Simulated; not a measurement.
# Magnetic state of NiPt3 from several starts, part 2 of 2

A self-consistent run ends on one state, which hangs on the start. Several orders of NiPt3 are therefore started and their energies compared.

Plane-wave spin-polarised DFT; first run at PBE; each input names its own settings.

So far, largest site moment (μB): step 2 (start 1: ferro +) 0.666; step 3 (order 2, typed as antiferro q=(1/2,1/2,1/2) +−) 0.757.

## Step 4: Order 3, typed as antiferro q=(0,0,1/2) +−

Level of this step: PBE; plane-wave spin-polarised DFT, collinear, default PAW files, self-consistent single point.

The density is converged from the given moments; the state reached depends on that start.

The cell is doubled to 8 atoms to hold this order.

This run holds the same structure in another cell (a 7.710 → 3.855 Å, b 5.452 → 3.855 Å, c 5.452 → 7.710 Å, α 60.0 → 90.0°, β 45.0 → 90.0°, γ 45.0 → 90.0°).

The input, input.yaml:

```yaml
crystal:
  lattice:
    - [3.8550366, 0.0, 0.0]
    - [0.0, 3.8550366, 0.0]
    - [0.0, 0.0, 7.7100732]
  atoms:
    - { symbol: Ni, position: [0.0, 0.0, 0.0], spin: 1.0 }
    - { symbol: Ni, position: [0.0, 0.0, 0.5], spin: -1.0 }
    - { symbol: Pt, position: [0.0, 0.5, 0.25] }
    - { symbol: Pt, position: [0.0, 0.5, 0.75] }
    - { symbol: Pt, position: [0.5, 0.0, 0.25] }
    - { symbol: Pt, position: [0.5, 0.0, 0.75] }
    - { symbol: Pt, position: [0.5, 0.5, 0.0] }
    - { symbol: Pt, position: [0.5, 0.5, 0.5] }
magnetization:
  spin_polarized: true
kpoints:
  mp_grid: { grid: [10, 10, 5] }
hamiltonian:
  xc: pbe
scf:
  occupations: { method: fermi_dirac, width: 0.1 }
  lower_state_search: "off"
checkpoint:
  write: ground.run
  compress: false
  write_wavefunctions: false
  write_every: 100000
```

Command:

```
dft run input.yaml --threads 2 --pin off --max-ram 5120MiB --backend cpu --events-out ev --progress --plain --runs-dir out
```

Numbers of over 12 decimals in the logs are rounded to 6 here.

Log:

```text
[...]
Crystal: 8 atoms, lattice volume = 114.582 Å³
Basis set: ecut = 420 eV, 2281 PW (Γ)
Bands: 88, of which v1, the nominal top of the filled ones, is band 72 counted from 1 (71 counted from 0)
Symmetry: 16 space group operations
[...]
k-points: 63 of 500
[...]
Starting moments: Σ|m| = 2 μB on 2 of 8 sites
[...]
Free energy (F): -86818.196460 eV
[...]
Internal energy: -86817.739042 eV  (E = F + TS)
E sigma→0 (E₀):  -86817.967751 eV
Entropy (-TS):   -0.457418 eV (-57.177 meV/atom)
Fermi energy:    21.823321 eV
[...]
[key lines of the parts left out:]
SCF converged after 22 iterations
Magnetization: 0.0000 μB (72.0000 up, 72.0000 down)
```

Run time: 37 s. Hardware: 2 threads of Arm Neoverse V1, shared host; peak memory 0.92 GiB.

Site moment by atom:

| atom | site moment (μB) |
| --- | --- |
| Ni1 | 0.416 |
| Ni2 | -0.416 |
| Pt3 | 0.000 |
| Pt4 | 0.000 |
| Pt5 | 0.000 |
| Pt6 | 0.000 |
| Pt7 | 0.041 |
| Pt8 | -0.041 |

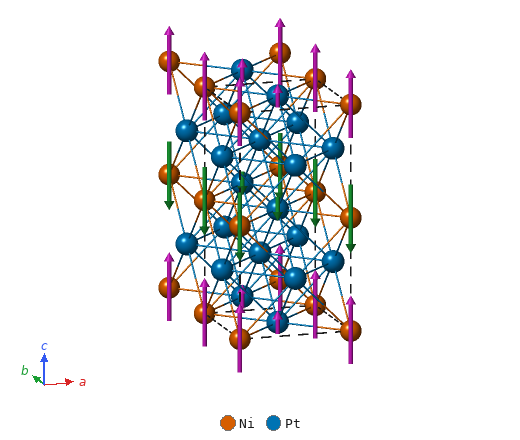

Site moment as arrows, the longest 0.416 μB. Up and down stand for the sign. Arrows give size and sign along the axis of quantisation, drawn up and down the page. Each arrow also spans its atom, so small moments look longer than they are. The two directions have two colours. 1×2×1 cells are drawn. Some periodic images of atoms are drawn too.

The run ends antiferromagnetic, with moments up to 0.416 μB, 4.35 meV an atom above the first run in free energy.

## Step 5: Order 4, typed as antiferro q=(0,1/2,1/2) +−

The cell is doubled to 8 atoms to hold this order.

This run holds the same structure in another cell (b 3.855 → 7.710 Å, c 7.710 → 5.452 Å, α 90.0 → 45.0°).

input.yaml, the sections that differ from step 4:

```yaml
crystal:
  lattice:
    - [3.8550366, 0.0, 0.0]
    - [0.0, 7.7100732, 0.0]
    - [0.0, 3.8550366, 3.8550366]
  atoms:
    - { symbol: Ni, position: [0.0, 0.0, 0.0], spin: 1.0 }
    - { symbol: Ni, position: [0.0, 0.5, 0.0], spin: -1.0 }
    - { symbol: Pt, position: [0.0, 0.0, 0.5] }
    - { symbol: Pt, position: [0.0, 0.5, 0.5] }
    - { symbol: Pt, position: [0.5, 0.75, 0.5] }
    - { symbol: Pt, position: [0.5, 0.25, 0.5] }
    - { symbol: Pt, position: [0.5, 0.25, 0.0] }
    - { symbol: Pt, position: [0.5, 0.75, 0.0] }
kpoints:
  mp_grid: { grid: [10, 5, 10] }
# magnetization, hamiltonian, scf, checkpoint: as in step 4
```

Log:

```text
[...]
Crystal: 8 atoms, lattice volume = 114.582 Å³
Basis set: ecut = 420 eV, 2233 PW (Γ)
Bands: 88, of which v1, the nominal top of the filled ones, is band 72 counted from 1 (71 counted from 0)
Symmetry: 16 space group operations
[...]
k-points: 72 of 500
[...]
Starting moments: Σ|m| = 2 μB on 2 of 8 sites
[...]
Free energy (F): -86818.192964 eV
[...]
Internal energy: -86817.721661 eV  (E = F + TS)
E sigma→0 (E₀):  -86817.957313 eV
Entropy (-TS):   -0.471303 eV (-58.913 meV/atom)
Fermi energy:    21.817097 eV
[...]
[key lines of the parts left out:]
SCF converged after 24 iterations
Magnetization: 0.0000 μB (72.0000 up, 72.0000 down)
```

Wall time 59 s (2 threads); peak memory 1 GiB; 1.9 min of CPU time.

The run ends antiferromagnetic, with moments up to 0.242 μB, 4.79 meV an atom above the first run in free energy.

## Step 6: Energies of the orders

Lowest of the starts tried; no proof of the ground state. Ranking, by row:

| typed order | final state | order kept | energy over the lowest (meV an atom) | energy (meV a magnetic atom) | largest moment (μB) | net moment (μB a cell) | atoms |
| --- | --- | --- | --- | --- | --- | --- | --- |
| ferro + | ferromagnetic | yes | 0 | 0 | 0.666 | 1.055 | 4 |
| antiferro q=(1/2,1/2,1/2) +- | antiferromagnetic | yes | 0.548 | 2.193 | 0.757 | 0 | 8 |
| antiferro q=(0,0,1/2) +- | antiferromagnetic | yes | 4.35 | 17.4 | 0.416 | 0 | 8 |
| antiferro q=(0,1/2,1/2) +- | antiferromagnetic | yes | 4.787 | 19.15 | 0.242 | 0 | 8 |

## Step 7: Against a Heisenberg model

Couplings from a run on the lowest state (constrained moments), the nearest shells, then any above a tenth of the largest J:

| pair | distance (Å) | mean J (meV) | range within the shell (meV) |
| --- | --- | --- | --- |
| Ni–Ni | 3.86 | 0.0292 | 0 |
| Ni–Ni | 5.45 | 1.16 | 0 |
| Ni–Ni | 6.68 | -0.0752 | 0 |
| Ni–Ni | 7.71 | -0.0443 | 0 |
| Ni–Ni | 8.62 | 0.0910 | 0 |
| Ni–Ni | 9.44 | 0.0715 | 0 |

With E = −Σ J e·e over ordered pairs, summed pair by pair out to 10.90 Å, the orders cost (meV a magnetic atom):

| typed order | self-consistent | from the couplings |
| --- | --- | --- |
| ferro + | 0.0 | 0.0 |
| antiferro q=(1/2,1/2,1/2) +- | 2.2 | 3.5 |
| antiferro q=(0,0,1/2) +- | 17.4 | 21.2 |
| antiferro q=(0,1/2,1/2) +- | 19.1 | 24.0 |

## Step 8: Outcome

| Item | Value |
| --- | --- |
| lowest state found | ferromagnetic (typed ferro +) |
| largest site moment in that state | 0.666 μB |
| net moment a cell in that state | 1.06 μB |
| next state | antiferromagnetic, 2.19 meV a magnetic atom higher |

**Reading.** Of the runs that finished, the ferromagnetic state from the start «ferro +» lies lowest, with moments up to 0.666 μB, 2.2 meV a magnetic atom below the next, an antiferromagnetic state. The couplings rank the orders as the self-consistent runs do; the largest miss is 4.83 meV, on an order at 19.1 meV. The smearing matters: by the energies extrapolated to zero width, «antiferro q=(1/2,1/2,1/2) +−» would come first. These are free energies at a smearing of 0.1 eV; extrapolated to zero width the step to the next state is -0.296 meV a magnetic atom.

To bear in mind: Only free energies at a smearing of 0.1 eV are compared; with states at the Fermi level the differences shift at zero width. Only 4 distinct collinear end states were compared; further patterns, canted and longer-period orders are not in the ranking. The cell is a computed entry of a database, at its computed volume; whether it is the phase that this substance takes at low temperature was not checked, so the results belong to this structure alone. The program's own search for lower states was off in the run that this rests on.

[Logs and program files are shortened in this print: banners, set-up blocks, solver, clock and traceback lines can be left out without a mark of their own.]

[Logs are printed without paths, hosts, clocks, repeated set-up lines and the standing remarks that a program may print on its own settings, such as how far it seeks lower states.]

[Hosts, paths, dates, database ids (printed as entryN), source tags and the programs' standing remarks are cut or masked in the printed files.]

[Where a cell is said to come from a database of computed structures, the database is the Materials Project.]
